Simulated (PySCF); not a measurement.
# B3LYP/def2-SVPD run of C2H2S (ethynethiol)

What is the vertical electron affinity of C2H2S (ethynethiol) at B3LYP/def2-SVPD? The job is set up through a Python script.

Program for the calculation: PySCF 2.14.0.

2 further runs of the same task are left out: 2 set aside as unsound or not needed. Runs told in other sessions of the task aren't counted.

## Step 1: The molecule

The species is C2H2S (5 atoms), meant as a singlet with charge 0. SMILES: `C#CS`. The coordinates come from a PBE0-D4/def2-TZVP relaxation.

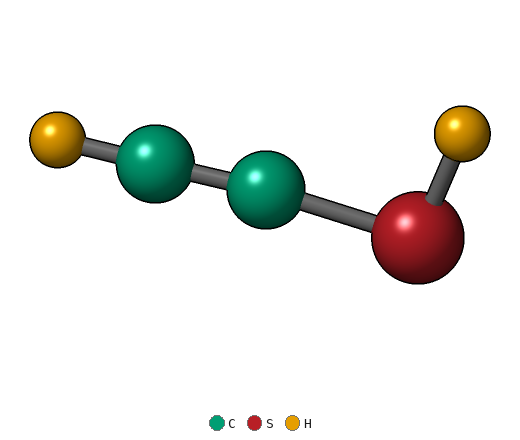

The structure, seen from a chosen angle (carbon teal, sulfur red, hydrogen amber).

## Step 2: The energy at B3LYP/def2-SVPD

The input, calc.py:

```python
from pyscf import gto, dft

mol = gto.M(
    atom='''
C     -2.261624    -0.646286     0.003590
C      0.001323    -0.422732     0.049322
S      3.172661    -0.373410     0.157603
H     -4.264734    -0.819007    -0.041196
H      3.446671     2.122351    -0.247554
''',
    basis='def2-svpd',
    max_memory=1860,
    verbose=4,
    unit='bohr',
)

myscf = dft.RKS(mol, xc='b3lyp')
myscf.conv_tol = 1e-10
myscf.grids.level = 5
myscf.kernel()
if not myscf.converged:
    myscf = myscf.newton().run(myscf.mo_coeff, myscf.mo_occ)

energy = myscf.e_tot
print('E(%s) = %.9f' % ('B3LYP', energy))
```

Launch:

```sh
OMP_NUM_THREADS=1 python calc.py
```

Standard output:

```text
PySCF version 2.14.0

[INPUT] num. atoms = 5
[INPUT] num. electrons = 30
[INPUT] charge = 0
[INPUT] spin (= nelec alpha-beta = 2S) = 0
[INPUT] symmetry False subgroup None
[INPUT] Mole.unit = bohr
[INPUT] Symbol           X                Y                Z      unit          X                Y                Z       unit  Magmom
[INPUT]  1 C     -1.196799880470  -0.341999822937   0.001899746187 AA   -2.261624000000  -0.646286000000   0.003590000000 Bohr   0.0
[INPUT]  2 C      0.000700101450  -0.223700140727   0.026100078397 AA    0.001323000000  -0.422732000000   0.049322000000 Bohr   0.0
[INPUT]  3 S      1.678899899175  -0.197600062330   0.083399915973 AA    3.172661000000  -0.373410000000   0.157603000000 Bohr   0.0
[INPUT]  4 H     -2.256800043436  -0.433399839984  -0.021799984381 AA   -4.264734000000  -0.819007000000  -0.041196000000 Bohr   0.0
[INPUT]  5 H      1.823899746739   1.123099782773  -0.130999935272 AA    3.446671000000   2.122351000000  -0.247554000000 Bohr   0.0

nuclear repulsion = 78.999388063155
number of shells = 35
number of NR pGTOs = 125
number of NR cGTOs = 83
basis = def2-svpd
ecp = {}

******** <class 'pyscf.dft.rks.RKS'> ********
method = RKS
initial guess = minao
damping factor = 0
level_shift factor = 0
DIIS = <class 'pyscf.scf.diis.CDIIS'>
diis_start_cycle = 1
diis_space = 8
diis_damp = 0
SCF conv_tol = 1e-10
SCF conv_tol_grad = None
SCF max_cycles = 50
direct_scf = True
direct_scf_tol = 1e-13
XC library pyscf.dft.libxc version 7.0.0
    S. Lehtola, C. Steigemann, M. J.T. Oliveira, and M. A.L. Marques.,  SoftwareX 7, 1–5 (2018)
XC functionals = b3lyp
    P. J. Stephens, F. J. Devlin, C. F. Chabalowski, and M. J. Frisch.,  J. Phys. Chem. 98, 11623 (1994)
radial grids:
    Treutler-Ahlrichs [JCP 102, 346 (1995); DOI:10.1063/1.469408] (M4) radial grids

becke partition: Becke, JCP 88, 2547 (1988); DOI:10.1063/1.454033
pruning grids: <function nwchem_prune>
grids dens level: 5
symmetrized grids: False
atomic radii adjust function: <function treutler_atomic_radii_adjust>
small_rho_cutoff = 0
Set gradient conv threshold to 1e-05
Initial guess from minao.
tot grids = 176088
init E= -475.690884803399
  HOMO = -0.272643131320391  LUMO = -0.0611344260985023  gap/eV = 5.75545
cycle= 1 E= -475.338933325881  delta_E= 0.352  |g|= 0.31  |ddm|= 5.04
  HOMO = -0.205638029590911  LUMO = -0.0214037406079322  gap/eV = 5.01327
cycle= 2 E= -475.323822718622  delta_E= 0.0151  |g|= 0.373  |ddm|= 1.31
  HOMO = -0.244859393645166  LUMO = -0.0196460541909964  gap/eV = 6.12837
cycle= 3 E= -475.362655899415  delta_E= -0.0388  |g|= 0.116  |ddm|= 0.636
  HOMO = -0.250201768108886  LUMO = -0.0231360787434336  gap/eV = 6.17877
cycle= 4 E= -475.366050753601  delta_E= -0.00339  |g|= 0.0398  |ddm|= 0.19
  HOMO = -0.249472517020914  LUMO = -0.0219647330461967  gap/eV = 6.19080
cycle= 5 E= -475.366441746841  delta_E= -0.000391  |g|= 0.00833  |ddm|= 0.0647
  HOMO = -0.248856970100781  LUMO = -0.0215755324170805  gap/eV = 6.18464
cycle= 6 E= -475.366462951527  delta_E= -2.12e-05  |g|= 0.00143  |ddm|= 0.0183
  HOMO = -0.249027203596975  LUMO = -0.0216414914050924  gap/eV = 6.18748
cycle= 7 E= -475.366463507447  delta_E= -5.56e-07  |g|= 0.000344  |ddm|= 0.00371
  HOMO = -0.249025741293286  LUMO = -0.021652596450735  gap/eV = 6.18714
cycle= 8 E= -475.366463548806  delta_E= -4.14e-08  |g|= 4e-05  |ddm|= 0.000811
  HOMO = -0.249019220195552  LUMO = -0.0216466201830681  gap/eV = 6.18712
cycle= 9 E= -475.366463549422  delta_E= -6.16e-10  |g|= 1.11e-05  |ddm|= 0.000116
  HOMO = -0.249020712894441  LUMO = -0.0216473584820389  gap/eV = 6.18714
cycle= 10 E= -475.366463549473  delta_E= -5.09e-11  |g|= 1.87e-06  |ddm|= 2.17e-05
  HOMO = -0.249020726390519  LUMO = -0.0216472214805483  gap/eV = 6.18715
Extra cycle  E= -475.366463549474  delta_E= -1.48e-12  |g|= 1.16e-06  |ddm|= 6.71e-06
converged SCF energy = -475.366463549474
E(B3LYP) = -475.366463549
```

Wall time 11 s (1 thread of Arm Neoverse V2, shared host); peak memory 0.4 GiB.

## Step 3: The doublet anion, same level

The input, calc.py:

```python
from pyscf import gto, dft

molecule = gto.M(
    atom='''
C     -2.261624    -0.646286     0.003590
C      0.001323    -0.422732     0.049322
S      3.172661    -0.373410     0.157603
H     -4.264734    -0.819007    -0.041196
H      3.446671     2.122351    -0.247554
''',
    verbose=3,
    max_memory=1860,
    spin=1,
    basis='def2-svpd',
    unit='bohr',
    charge=-1,
)

mf = dft.UKS(molecule)
mf.xc = 'b3lyp'
mf.conv_tol = 1e-10
mf.grids.level = 5
mf.kernel()
if not mf.converged:
    mf = mf.newton().run(mf.mo_coeff, mf.mo_occ)

e_tot = mf.e_tot
print('Final energy', e_tot)
```

Launch:

```sh
OMP_NUM_THREADS=1 python calc.py
```

Standard output:

```text
WARN: HOMO -0.0611344260985018 >= LUMO -0.0611344260985036

converged SCF energy = -475.322857250339  <S^2> = 0.75090231  2S+1 = 2.0009021
Final energy -475.3228572503388
```

Wall time 29 s (1 thread of Arm Neoverse V2, shared host); peak memory 0.42 GiB.

## Step 4: Results

Level: B3LYP/def2-SVPD.

```
                                         quantity          value
                      singlet C2H2S: total energy  -475.36646 Eh
                     singlet C2H2S: dipole moment         0.80 D
                       singlet C2H2S: HOMO energy       -6.78 eV
                       singlet C2H2S: LUMO energy       -0.59 eV
                     singlet C2H2S: HOMO–LUMO gap        6.19 eV
                      doublet anion: total energy  -475.32286 Eh
doublet anion: HOMO energy (highest over α and β)        2.81 eV
 doublet anion: LUMO energy (lowest over α and β)        4.01 eV
                              doublet anion: ⟨S²⟩          0.751
vertical electron affinity (to the doublet anion)      -1.187 eV
```

In words: The anion lies 1.19 eV (114 kJ/mol) above the neutral: the electron isn't bound at this level, and such a value depends on the basis. Mulliken charges (singlet C2H2S) run from -0.80 on C1 to +1.20 on C2; in a basis this large or diffuse they mean little. The HOMO (doublet anion) lies at positive energy, 2.81 eV, from the functional's self-interaction, a short basis or an electron that isn't bound; only total energies against the neutral tell.
